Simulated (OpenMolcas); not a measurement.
# OH (SMILES [OH]), step by step

We compute a single-point energy (ROHF/6-31G), then a single-point energy (CASSCF(3,3)/6-31G), then the energy (CASPT2(3,3)/6-31G), then a single-point energy (SC-NEVPT2(3,3)/6-31G), then the energy (MRCI(3,3)/6-31G) of OH. 

Program for the calculation: OpenMolcas 26.06.

**Experimental background.**

The best established values for the free radical concern the A ²Σ⁺–X ²Π transition. Comb-referenced laser-induced fluorescence on a cold molecular beam puts the v = 0 origin of A at 971954529.2 MHz for ¹⁶OH and at 973940524.8 MHz for ¹⁶OD, the latter with errors of 0.021 and 0.062 MHz [1]. These are origins of an effective Hamiltonian written in N². The stretch is softer in A than in X, so zero-point energy lowers the origin by roughly 280 cm⁻¹ in OH and 200 cm⁻¹ in OD relative to the difference between the potential minima.

For OD, a fit to earlier term values gives 32528.873 cm⁻¹, counted from the lowest X level [2]. This is about 42 cm⁻¹ above the beam value because the zero of energy differs.

The rotational constants of A (v = 0) are 508601.5809 ± 0.0053 MHz for OH and 271124.841 ± 0.013 MHz for OD [1]. For X (v = 0), a global fit from earlier work gives 555661.4693 and 296158.6891 MHz [1], while another set based on earlier data has 18.5504 and 9.8831 cm⁻¹ [2]. The two OH values differ by about 0.016 cm⁻¹, probably through the form of the Hamiltonian. The spin-orbit constant of X in OH, also from earlier data, is −139.0746 cm⁻¹ [2].

Hyperfine constants of A (v = 0) come from fits that join the beam lines to earlier splittings. For the proton, b_F is 772.077 ± 0.026 MHz and c is 161.732 ± 0.068 MHz; for the deuteron they are 118.468 ± 0.020 and 24.863 ± 0.056 MHz, with eQq₀ = 0.277 ± 0.026 MHz [1]. The ratios of H to D, near 6.5, are those expected from the nuclear moments.

The D ²Σ⁻ state was measured by vacuum-ultraviolet Fourier-transform absorption in discharges through water vapour and helium. Counted from the lowest X level, its v = 0 and v = 1 origins are 81798.3457 ± 0.0084 and 84361.745 ± 0.033 cm⁻¹ in OH, and 81904.8700 ± 0.0092 and 83813.5024 ± 0.0059 cm⁻¹ in OD [2]. The vibrational intervals are thus 2563.40 and 1908.63 cm⁻¹. In OD, B is 8.22893 ± 0.00045 cm⁻¹ for v = 0 and 8.0568 ± 0.0059 cm⁻¹ for v = 1 [2].

Matrix values are less direct. The OH stretch lies at 3548.5 cm⁻¹ in irradiated, carbon-doped solid argon at 10 K [4]. A harmonic frequency for the free radical should be roughly 190 cm⁻¹ higher, mostly through anharmonicity, with some 20 cm⁻¹ due to the matrix. In solid neon at 7 K, OH from photolysed trace water shows sharp lines at 308 and 283 nm [3], which match the 0–0 and 1–0 bands of A–X.

The most doubtful value for structural comparison is B = 15.201 ± 0.014 cm⁻¹ for D (v = 0) in OH, a locally perturbed level fitted with higher-order terms [2]. It is about two per cent below what mass scaling from OD gives.

Sources

[1] "Precision spectra of $A\, ^2\Sigma^+,v'=0 \leftarrow X\, ^2\Pi_{3/2},v''=0,J''=3/2$ transitions in $^{16}$OH and $^{16}$OD" (2018, arXiv:1805.10194)
[2] "High-resolution one-photon absorption spectroscopy of the $D\,{}^2\Sigma^- \leftarrow X\,{}^2\Pi$ system of radical OH and OD" (2017, arXiv:1709.02509)
[3] "Can neutral and ionized PAHs be carriers of the UV extinction bump and the diffuse interstellar bands?" (2011, arXiv:1108.2972)
[4] "Laboratory experiments on the low temperature formation of carbonaceous grains in the ISM" (2017, arXiv:1710.08445)

This is context; the session makes no direct comparison.

### Step 1. The system as given

The species is OH (2 atoms), meant as a doublet with charge 0. As SMILES, `[OH]`. The O1–H2 distance was set to 1.703 Å, away from the relaxed value.

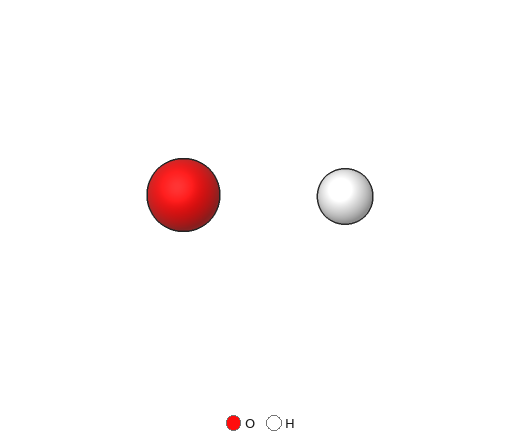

The structure, seen from a chosen angle (oxygen red, hydrogen white).

### Step 2. The energy at ROHF/6-31G (run 1)

The input, step1.input:

```
* HO Hartree-Fock
&GATEWAY
BasLib = $CurrDir
Coord
2
angstrom
O        1.039722      -0.332882       0.536386
H       -0.415880       0.133150      -0.214550
Basis = 6-31G
Group = NoSym
&SEWARD
&SCF
UHF
Spin = 2
Scramble = 0.25
PrOrbitals = 1 1
&RASSCF
FileOrb = $Project.UnaOrb
Spin = 2
Nactel = 1 0 0
Inactive = 4
Ras2 = 1
OutOrbitals = Canonical
OrbListing = Nothing
```

The basis set 6-31G is read from a file made from the Basis Set Exchange's data (not shown).

The run is started by

```
$ export MOLCAS_MEM=1860
$ pymolcas step1.input > step1.log
```

Output:

```text
--- Start Module: gateway ---
[...]
--- Stop Module: gateway /rc=_RC_ALL_IS_WELL_ ---
[...]
      Basis functions           11
[...]
--- Start Module: scf ---
[...]
       Convergence after  26 Iterations
[...]
::    Total SCF energy                                -75.2166758750
[...]
      Total spin, S                                     0.5064813926
[...]
--- Stop Module: scf /rc=_RC_ALL_IS_WELL_ ---
[...]
--- Start Module: rasscf ---
[...]
      Number of active orbitals                  1
[...]
      Spin quantum number                      0.5
[...]
      Active orbitals                            1
[...]
      Number of CSFs                             1
[...]
      Number of root(s) required                 1
[...]
      Convergence after  5 iterations
[...]
      printout of CI-coefficients larger than  0.05 for root  1
      energy=     -75.217112
      conf/sym  1     Coeff  Weight
             1  u   1.00000 1.00000
      Natural orbitals and occupation numbers for root  1
      sym 1:   1.000000
      ************************************************************************************************************************
      *                                                    Final results                                                     *
[...]
::    RASSCF root number  1 Total energy:    -75.21711162
[...]
      Total electronic charge=    9.000000
      Total            charge=   -0.000000
[...]
      Dipole Moment (debye):
      Origin of the operator (angstrom)=    0.9534   -0.3053    0.4919
                   X= -1.7759E+00               Y=  5.6859E-01               Z= -9.1618E-01           Total=  2.0776E+00
      Quadrupole Moment (debye*angstrom):
[...]
--- Stop Module: rasscf /rc=_RC_ALL_IS_WELL_ ---
[...]
```

It took 4.5 s on 1 thread of Intel Xeon Platinum 8259CL at 2.50GHz (Skylake/Cascade Lake), shared host; peak memory 0.37 GiB.

### Step 3. A single-point energy at CASSCF(3,3)/6-31G (run 2)

The input, step2.input:

```
* HO CASSCF
>>> EXPORT MOLCAS_PRINT=2
&GATEWAY
BASLIB
$CurrDir
COORD
2
angstrom
O        1.039722      -0.332882       0.536386
H       -0.415880       0.133150      -0.214550
BASIS
6-31G
GROUP
NoSym
&SEWARD
&RASSCF
FILEORB
$CurrDir/step1.RasOrb
SPIN
2
NACTEL
3 0 0
INACTIVE
3
RAS2
3
ORBLISTING
Nothing
ORBAPPEAR
Compact
```

The basis set 6-31G is read from a file made from the Basis Set Exchange's data (not shown).

The run is started by

```
$ export MOLCAS_MEM=1860
$ pymolcas step2.input > step2.log
```

Output:

```text
--- Start Module: gateway ---
[...]
--- Stop Module: gateway /rc=_RC_ALL_IS_WELL_ ---
--- Start Module: seward ---
[...]
      Basis functions           11
--- Stop Module: seward /rc=_RC_ALL_IS_WELL_ ---
[...]
--- Start Module: rasscf ---
[...]
      Number of active orbitals                  3
[...]
      Spin quantum number                      0.5
[...]
      Active orbitals                            3
[...]
      Number of CSFs                             8
[...]
      Number of root(s) required                 1
[...]
      Convergence after 10 iterations
[...]
      printout of CI-coefficients larger than  0.05 for root  1
      energy=     -75.305257
      conf/sym  111     Coeff  Weight
             1  2u0  -0.90426 0.81768
             4  udu  -0.19388 0.03759
             6  uud  -0.11193 0.01253
             8  0u2  -0.36360 0.13220
      Natural orbitals and occupation numbers for root  1
      sym 1:   1.685476   1.000000   0.314524
      ************************************************************************************************************************
      *                                                    Final results                                                     *
[...]
::    RASSCF root number  1 Total energy:    -75.30525658
[...]
      Total electronic charge=    9.000000
      Total            charge=   -0.000000
[...]
      Dipole Moment (debye):
      Origin of the operator (angstrom)=    0.9534   -0.3053    0.4919
                   X= -6.9333E-01               Y=  2.2198E-01               Z= -3.5768E-01           Total=  8.1112E-01
      Quadrupole Moment (debye*angstrom):
[...]
--- Stop Module: rasscf /rc=_RC_ALL_IS_WELL_ ---
[...]
```

Run time: 2.7 s. Hardware: 1 thread of Intel Xeon Platinum 8259CL at 2.50GHz (Skylake/Cascade Lake), shared host; peak memory 0.37 GiB.

### Step 4. A single-point energy at CASPT2(3,3)/6-31G (run 3)

The input, step3.input:

```
&GATEWAY
 BASLIB = $CurrDir
 COORD
 2
 angstrom
 O        1.039722      -0.332882       0.536386
 H       -0.415880       0.133150      -0.214550
 BASIS = 6-31G
 GROUP = NoSym

&SEWARD

&RASSCF
 FILEORB = $CurrDir/step2.RasOrb
 SPIN = 2
 NACTEL = 3 0 0
 INACTIVE = 3
 RAS2 = 3
 ORBLISTING = Nothing
 ORBAPPEAR = Compact

&CASPT2
 IMAGINARY = 0.1
 FROZEN = 1
```

The basis set 6-31G is read from a file made from the Basis Set Exchange's data (not shown).

The run is started by

```
$ export MOLCAS_MEM=1860
$ pymolcas step3.input > step3.log
```

Output:

```text
--- Start Module: gateway ---
[...]
--- Stop Module: gateway /rc=_RC_ALL_IS_WELL_ ---
[...]
      Basis functions           11
[...]
--- Start Module: rasscf ---
[...]
      Number of active orbitals                  3
[...]
      Spin quantum number                      0.5
[...]
      Active orbitals                            3
[...]
      Number of CSFs                             8
[...]
      Number of root(s) required                 1
[...]
      Convergence after  4 iterations
[...]
      printout of CI-coefficients larger than  0.05 for root  1
      energy=     -75.305257
      conf/sym  111     Coeff  Weight
             1  2u0  -0.90426 0.81768
             4  udu  -0.19388 0.03759
             6  uud  -0.11193 0.01253
             8  0u2  -0.36360 0.13220
      Natural orbitals and occupation numbers for root  1
      sym 1:   1.685476   1.000000   0.314524
      ************************************************************************************************************************
      *                                                    Final results                                                     *
[...]
::    RASSCF root number  1 Total energy:    -75.30525658
[...]
      Total electronic charge=    9.000000
      Total            charge=   -0.000000
[...]
      Dipole Moment (debye):
      Origin of the operator (angstrom)=    0.9534   -0.3053    0.4919
                   X= -6.9332E-01               Y=  2.2198E-01               Z= -3.5768E-01           Total=  8.1111E-01
      Quadrupole Moment (debye*angstrom):
[...]
--- Stop Module: rasscf /rc=_RC_ALL_IS_WELL_ ---
--- Start Module: caspt2 ---
[...]
 ###    WARNING: User changed nr of frozen orbitals.                         ###
 ###############################################################################
[...]
      E2 (Variational):          -0.0608973803
      Total energy:             -75.3661539620
[...]
      Reference weight:           0.98167
[...]
::    CASPT2 Root  1     Total energy:    -75.36615396
[...]
--- Stop Module: caspt2 /rc=_RC_ALL_IS_WELL_ ---
[...]
```

It took 2.6 s on 1 thread of Intel Xeon Platinum 8259CL at 2.50GHz (Skylake/Cascade Lake), shared host; peak memory 0.37 GiB.

### Step 5. The energy at SC-NEVPT2(3,3)/6-31G (run 4)

The input, step4.input:

```
>>> EXPORT MOLCAS_PRINT=2

&GATEWAY
  BasLib
  $CurrDir
  Coord
  2
  angstrom
  O        1.039722      -0.332882       0.536386
  H       -0.415880       0.133150      -0.214550
  Basis
  6-31G
  Group
  NoSym

&SEWARD

&RASSCF
  FileOrb
  $CurrDir/step2.RasOrb
  Spin
  2
  Nactel
  3 0 0
  Inactive
  3
  Ras2
  3
  OrbListing
  Nothing
  OrbAppear
  Compact

&CASPT2
  SC-NEVPT2
  Frozen
  1
```

The basis set 6-31G is read from a file made from the Basis Set Exchange's data (not shown).

The run is started by

```
$ export MOLCAS_MEM=1860
$ pymolcas step4.input > step4.log
```

Output:

```text
--- Start Module: gateway ---
[...]
--- Stop Module: gateway /rc=_RC_ALL_IS_WELL_ ---
[...]
      Basis functions           11
[...]
--- Start Module: rasscf ---
[...]
      Number of active orbitals                  3
[...]
      Spin quantum number                      0.5
[...]
      Active orbitals                            3
[...]
      Number of CSFs                             8
[...]
      Number of root(s) required                 1
[...]
      Convergence after  4 iterations
[...]
      printout of CI-coefficients larger than  0.05 for root  1
      energy=     -75.305257
      conf/sym  111     Coeff  Weight
             1  2u0  -0.90426 0.81768
             4  udu  -0.19388 0.03759
             6  uud  -0.11193 0.01253
             8  0u2  -0.36360 0.13220
      Natural orbitals and occupation numbers for root  1
      sym 1:   1.685476   1.000000   0.314524
      ************************************************************************************************************************
      *                                                    Final results                                                     *
[...]
::    RASSCF root number  1 Total energy:    -75.30525658
[...]
      Total electronic charge=    9.000000
      Total            charge=   -0.000000
[...]
      Dipole Moment (debye):
      Origin of the operator (angstrom)=    0.9534   -0.3053    0.4919
                   X= -6.9332E-01               Y=  2.2198E-01               Z= -3.5768E-01           Total=  8.1111E-01
      Quadrupole Moment (debye*angstrom):
[...]
--- Stop Module: rasscf /rc=_RC_ALL_IS_WELL_ ---
--- Start Module: caspt2 ---
[...]
 ###    WARNING: User changed nr of frozen orbitals.                         ###
 ###############################################################################
[...]
      E2 (Variational):          -0.0584616859
[...]
      E2 (Variational):          -0.0582709614
      Total energy:             -75.3635275432
[...]
      Reference weight:           0.98332
[...]
::    SC-NEVPT2 Root  1     Total energy:    -75.36352754
[...]
--- Stop Module: caspt2 /rc=_RC_ALL_IS_WELL_ ---
[...]
```

Run time: 2.7 s. Hardware: 1 thread of Intel Xeon Platinum 8259CL at 2.50GHz (Skylake/Cascade Lake), shared host; peak memory 0.37 GiB.

### Step 6. A single-point energy at MRCI(3,3)/6-31G (run 5)

The input, step5.inp:

```
* HO MRCI
&gateway
baslib = $CurrDir
coord
2
angstrom
O        1.039722      -0.332882       0.536386
H       -0.415880       0.133150      -0.214550
basis = 6-31G
group = NoSym
&seward
&rasscf
fileorb = $CurrDir/step2.RasOrb
spin = 2
nactel = 3 0 0
inactive = 3
ras2 = 3
orblisting = Nothing
orbappear = Compact
&motra
lumorb
frozen = 1
&guga
electrons = 7
spin = 2
inactive = 2
active = 3
ciall = 1
&mrci
sdci
```

The basis set 6-31G is read from a file made from the Basis Set Exchange's data (not shown).

The run is started by

```
$ export MOLCAS_MEM=1860
$ pymolcas step5.inp > step5.log
```

Output:

```text
--- Start Module: gateway ---
[...]
--- Stop Module: gateway /rc=_RC_ALL_IS_WELL_ ---
[...]
      Basis functions           11
[...]
      Number of active orbitals                  3
[...]
      Spin quantum number                      0.5
[...]
      Active orbitals                            3
[...]
      Number of CSFs                             8
[...]
      Number of root(s) required                 1
[...]
      Convergence after  4 iterations
[...]
      printout of CI-coefficients larger than  0.05 for root  1
      energy=     -75.305257
      conf/sym  111     Coeff  Weight
             1  2u0  -0.90426 0.81768
             4  udu  -0.19388 0.03759
             6  uud  -0.11193 0.01253
             8  0u2  -0.36360 0.13220
      Natural orbitals and occupation numbers for root  1
      sym 1:   1.685476   1.000000   0.314524
      ************************************************************************************************************************
      *                                                    Final results                                                     *
[...]
::    RASSCF root number  1 Total energy:    -75.30525658
[...]
      Dipole Moment (debye):
      Origin of the operator (angstrom)=    0.9534   -0.3053    0.4919
                   X= -6.9332E-01               Y=  2.2198E-01               Z= -3.5768E-01           Total=  8.1111E-01
      Quadrupole Moment (debye*angstrom):
[...]
      *** WARNING: Default frozen orbitals is overwritten by user input.
      *** Default values:   1
[...]
--- Start Module: guga ---
[...]
--- Stop Module: guga /rc=_RC_ALL_IS_WELL_ ---
--- Start Module: mrci ---
[...]
       (But an ACPF correction will be computed)
       USE THE DEFAULT ACPF G-VALUE GFAC=  0.28571428571428570
[...]
                      CI ENERGY:   -75.37150183
[...]
                ACPF CORRECTION:    -0.00107420
[...]
      Total electronic charge=    9.000000
      Total            charge=   -0.000000
[...]
     ACPF CORRECTION:     -0.00107420
[...]
  CI State   1     Total energy:    -75.37150183     QDav:     -0.00151370     QACPF:     -0.00107420
[...]
--- Stop Module: mrci /rc=_RC_ALL_IS_WELL_ ---
[...]
```

Wall time 2.9 s (1 thread of Intel Xeon Platinum 8259CL at 2.50GHz (Skylake/Cascade Lake), shared host); peak memory 0.37 GiB.

### Step 7. Summary of results

| quantity | value |
| --- | --- |
| run 1, ROHF/6-31G: total energy | -75.21711 Eh |
| run 1, ROHF/6-31G: dipole moment | 2.08 D |
| run 2, CASSCF(3,3)/6-31G: total energy | -75.30526 Eh |
| run 2, CASSCF(3,3)/6-31G: dipole moment (CASSCF density) | 0.81 D |
| run 3, CASPT2(3,3)/6-31G: total energy | -75.36615 Eh |
| run 3, CASPT2(3,3)/6-31G: dipole moment (CASSCF density) | 0.81 D |
| run 4, SC-NEVPT2(3,3)/6-31G: total energy | -75.36353 Eh |
| run 4, SC-NEVPT2(3,3)/6-31G: dipole moment (CASSCF density) | 0.81 D |
| run 5, MRCI(3,3)/6-31G: total energy | -75.37150 Eh |
| run 5, MRCI(3,3)/6-31G: dipole moment (CASSCF density) | 0.81 D |
